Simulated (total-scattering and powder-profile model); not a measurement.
# Ripples and resolution in the pair distribution function of Mn₂As₂O₇

Mn₂As₂O₇, monoclinic, space group C2/m (No. 12), a = 6.745 Å, b = 8.756 Å, c = 4.800 Å and β = 102.7°. G(r) was computed from the structure for X-rays, with the data cut at Q = 8 and 27 Å⁻¹.

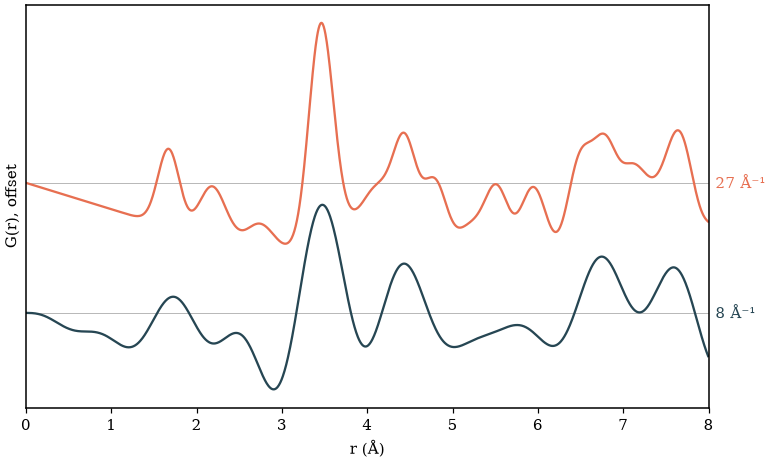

Two distances can be told apart only if they differ by about π/Q_max, which is 0.39 Å at 8 Å⁻¹ and 0.12 Å at 27 Å⁻¹. Thermal motion sets another limit: the pairs at the first distance alone give a peak about 0.30 Å wide, however far the data go. The cut also leaves ripples around every peak, with a period of about 2π/Q_max, 0.79 Å in the lowest curve. They are no distances, though they look like small peaks.
